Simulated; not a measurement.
**C₅H₁₃P: trial inputs and their diagnosis**

Aim: try 3 inputs for C₅H₁₃P as typed, read how each ends, and find what has to change.

Computed with an electronic-structure code, Gaussian basis. Level: the settings change from run to run.

1 further run of the same task is left out (it didn't finish). Runs told in other sessions of the task aren't counted.

## (1) The geometry

An earlier PBE0-D4 in a triple-zeta def2 set relaxation fixed the geometry.

19 atoms, charge 0, spin multiplicity 1.

Atoms are counted from 1 here; the program's logs count them from 0.

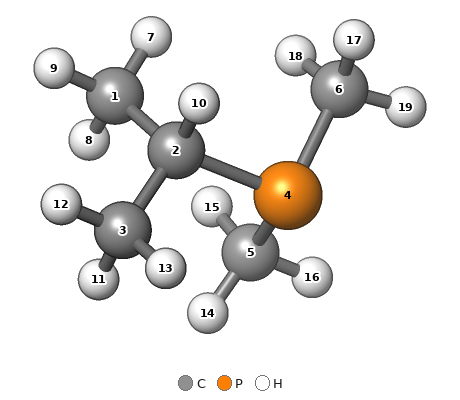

The geometry (carbon grey, phosphorus orange, hydrogen white); atoms are numbered from 1 in the order of the file.

## (2) Try 1

Input file in.yaml:

```yaml
crystal:
  periodic: [false, false, false]
  atoms:
    - {symbol: C, position_ang: [0.057022, -1.167302, 1.131625]}
    - {symbol: C, position_ang: [0.932398, -0.190048, 0.363893]}
    - {symbol: C, position_ang: [1.877707, -0.922905, -0.580609]}
    - {symbol: P, position_ang: [0.056645, 1.158259, -0.577597]}
    - {symbol: C, position_ang: [-1.219731, 0.215599, -1.509730]}
    - {symbol: C, position_ang: [-1.005428, 1.888424, 0.734414]}
    - {symbol: H, position_ang: [-0.608635, -0.665946, 1.836756]}
    - {symbol: H, position_ang: [-0.557237, -1.766651, 0.454651]}
    - {symbol: H, position_ang: [0.676649, -1.863741, 1.705316]}
    - {symbol: H, position_ang: [1.543574, 0.370326, 1.083747]}
    - {symbol: H, position_ang: [1.321396, -1.497342, -1.327315]}
    - {symbol: H, position_ang: [2.505010, -1.630015, -0.030173]}
    - {symbol: H, position_ang: [2.531381, -0.228621, -1.113079]}
    - {symbol: H, position_ang: [-0.741914, -0.423669, -2.254781]}
    - {symbol: H, position_ang: [-1.860028, -0.396860, -0.870047]}
    - {symbol: H, position_ang: [-1.848142, 0.928461, -2.048136]}
    - {symbol: H, position_ang: [-0.375283, 2.336377, 1.506219]}
    - {symbol: H, position_ang: [-1.681130, 1.166876, 1.200555]}
    - {symbol: H, position_ang: [-1.604265, 2.688769, 0.294292]}
basis:
  gaussian: {orbitals: x2c-TZVPPall, fitting: {mean_field: cc-pVTZ-jkfit}, final_grid: {core_spheres: 5, valence_spheres: 4, degree: 11}}
hamiltonian: {xc: {name: r2SCANh}, dispersion: d3bj}
scf: {lower_state_search: light}
kpoints: {mp_grid: {grid: [2, 2, 2]}}
```

Command:

```bash
> dft run in.yaml --threads 4 --pin off --events-out ev --progress --plain --max-ram 11315MiB
```

Log:

```text
Error: invalid value for `basis.gaussian`: such a run doesn't read kpoints; remove what it names
```

Run time: 0.05 s. Hardware: 4 threads of Arm Neoverse V2, shared host.

Diagnosis: Refused before any calculation. The input holds a key that doesn't belong there. Cure: remove the key, or spell it as the input reference has it.

## (3) Try 2

Input file in.yaml:

```yaml
crystal:
  periodic: [true, true, true]
  atoms:
    - {symbol: C, position_ang: [0.057022, -1.167302, 1.131625]}
    - {symbol: C, position_ang: [0.932398, -0.190048, 0.363893]}
    - {symbol: C, position_ang: [1.877707, -0.922905, -0.580609]}
    - {symbol: P, position_ang: [0.056645, 1.158259, -0.577597]}
    - {symbol: C, position_ang: [-1.219731, 0.215599, -1.509730]}
    - {symbol: C, position_ang: [-1.005428, 1.888424, 0.734414]}
    - {symbol: H, position_ang: [-0.608635, -0.665946, 1.836756]}
    - {symbol: H, position_ang: [-0.557237, -1.766651, 0.454651]}
    - {symbol: H, position_ang: [0.676649, -1.863741, 1.705316]}
    - {symbol: H, position_ang: [1.543574, 0.370326, 1.083747]}
    - {symbol: H, position_ang: [1.321396, -1.497342, -1.327315]}
    - {symbol: H, position_ang: [2.505010, -1.630015, -0.030173]}
    - {symbol: H, position_ang: [2.531381, -0.228621, -1.113079]}
    - {symbol: H, position_ang: [-0.741914, -0.423669, -2.254781]}
    - {symbol: H, position_ang: [-1.860028, -0.396860, -0.870047]}
    - {symbol: H, position_ang: [-1.848142, 0.928461, -2.048136]}
    - {symbol: H, position_ang: [-0.375283, 2.336377, 1.506219]}
    - {symbol: H, position_ang: [-1.681130, 1.166876, 1.200555]}
    - {symbol: H, position_ang: [-1.604265, 2.688769, 0.294292]}
basis:
  gaussian: {orbitals: def2-TZVPD, fitting: {mean_field: cc-pVTZ-jkfit}}
hamiltonian: {xc: {name: BHLYP}}
output: {forces: true}
```

The command is unchanged.

Log:

```text
Error: YAML parse error: error: line 2 column 3: crystal: missing field `lattice` (a structure is typed as `lattice` and `atoms`, a molecule's as `atoms` in Å alone, or read from a run's directory, `checkpoint`)
 --> <input>:2:3
  |
1 | crystal:
2 |   periodic: [true, true, true]
  |   ^ crystal: missing field `lattice` (a structure is typed as `lattice` and `atoms`, a molecule's as `atoms` in Å alone, or read from a run's directory, `checkpoint`)
3 |   atoms:
4 |     - {symbol: C, position_ang: [0.057022, -1.167302, 1.131625]}
  |
```

Run time: 0.05 s. Hardware: 4 threads of Arm Neoverse V2, shared host.

**Diagnosis.** Refused before any calculation. The molecule is marked periodic without a cell. Fix: set periodic to false, or give a lattice.

## (4) Try 3

Input file in.yaml:

```yaml
crystal:
  periodic: [false, false, false]
  atoms:
    - {symbol: C, position_ang: [0.057022, -1.167302, 1.131625]}
    - {symbol: C, position_ang: [0.932398, -0.190048, 0.363893]}
    - {symbol: C, position_ang: [1.877707, -0.922905, -0.580609]}
    - {symbol: P, position_ang: [0.056645, 1.158259, -0.577597]}
    - {symbol: C, position_ang: [-1.219731, 0.215599, -1.509730]}
    - {symbol: C, position_ang: [-1.005428, 1.888424, 0.734414]}
    - {symbol: H, position_ang: [-0.608635, -0.665946, 1.836756]}
    - {symbol: H, position_ang: [-0.557237, -1.766651, 0.454651]}
    - {symbol: H, position_ang: [0.676649, -1.863741, 1.705316]}
    - {symbol: H, position_ang: [1.543574, 0.370326, 1.083747]}
    - {symbol: H, position_ang: [1.321396, -1.497342, -1.327315]}
    - {symbol: H, position_ang: [2.505010, -1.630015, -0.030173]}
    - {symbol: H, position_ang: [2.531381, -0.228621, -1.113079]}
    - {symbol: H, position_ang: [-0.741914, -0.423669, -2.254781]}
    - {symbol: H, position_ang: [-1.860028, -0.396860, -0.870047]}
    - {symbol: H, position_ang: [-1.848142, 0.928461, -2.048136]}
    - {symbol: H, position_ang: [-0.375283, 2.336377, 1.506219]}
    - {symbol: H, position_ang: [-1.681130, 1.166876, 1.200555]}
    - {symbol: H, position_ang: [-1.604265, 2.688769, 0.294292]}
basis:
  gaussian: {orbitals: STO-3G, final_grid: {core_spheres: 1, valence_spheres: 1, degree: 5}}
hamiltonian: {xc: {name: PBE}}
output: {forces: true}
```

Launched as before.

Log (excerpt; [...] marks lines left out):

```text
Functional definition: PBE
  name "PBE"
  cite "Perdew, Burke & Ernzerhof, Phys. Rev. Lett. 77, 3865 (1996) doi:10.1103/PhysRevLett.77.3865"
  parent pbe
[...]
639 factors; integrals over basis functions are off by at most 3.6e-5 eV
[...]
mean field -14447.40941421 eV, -530.9325031665 hartree, gradient 2.8e-5 eV, S^2 0.000000; 0 other end points of the search recorded, 0 dependent functions left out
[...]
reference -14447.40941550 eV, -530.9325032138 hartree; 29, 29 occupied and 18, 18 virtual orbitals, 639 factors
Total energy: -14447.40941550 eV, -530.9325032138 hartree
Atom 0 at     0.057022    -1.167302     1.131625 Å, force     2.341730     1.609366    -3.256214 eV/Å
Atom 1 at     0.932398    -0.190048     0.363893 Å, force     0.239888    -3.520825    -0.860804 eV/Å
Atom 2 at     1.877707    -0.922905    -0.580609 Å, force    -3.127508     1.907147     1.619686 eV/Å
[...]
Atom 9 at     1.543574     0.370326     1.083747 Å, force    -3.669528    -3.261221    -3.764939 eV/Å
Atom 10 at     1.321396    -1.497342    -1.327315 Å, force     3.054503     3.644456     4.529248 eV/Å
Atom 11 at     2.505010    -1.630015    -0.030173 Å, force    -2.582709     2.924370    -2.043149 eV/Å
Atom 12 at     2.531381    -0.228621    -1.113079 Å, force    -3.221173    -3.543544     2.624276 eV/Å
Atom 13 at    -0.741914    -0.423669    -2.254781 Å, force    -2.342384     3.561633     3.605966 eV/Å
Atom 14 at    -1.860028    -0.396860    -0.870047 Å, force     3.211860     2.855750    -3.105617 eV/Å
Atom 15 at    -1.848142     0.928461    -2.048136 Å, force     2.756644    -3.304411     1.993560 eV/Å
Atom 16 at    -0.375283     2.336377     1.506219 Å, force    -3.272098    -2.373968    -4.120592 eV/Å
Atom 17 at    -1.681130     1.166876     1.200555 Å, force     3.173670     3.636575    -1.807919 eV/Å
Atom 18 at    -1.604265     2.688769     0.294292 Å, force     2.439196    -2.394731     1.375329 eV/Å
Dipole moment:    -0.136452    -0.167893     0.131263 e Å
```

Run time: 0.45 s. Hardware: 4 threads of Arm Neoverse V2, shared host.

**Diagnosis.** It ended without an error, which proves nothing about the input. The integration grid is far too coarse. The minimal basis stays a large error of its own. Its energy carries the error of the grid. Cure: drop final_grid and take the default grid.

## (5) How the tries ended

```
try                 level      ended                                            cause    time
  1  r2SCANh/x2c-TZVPPall    refused  the input holds a key that doesn't belong there  0.05 s
  2      BHLYP/def2-TZVPD    refused   the molecule is marked periodic without a cell  0.05 s
  3            PBE/STO-3G  converged           the integration grid is far too coarse  0.45 s
```

2 refused, 1 converged. A refusal costs next to no computing time. The dangerous case is the input that converges on a wrong geometry, charge, spin, basis or grid: often only a look at the input shows it.
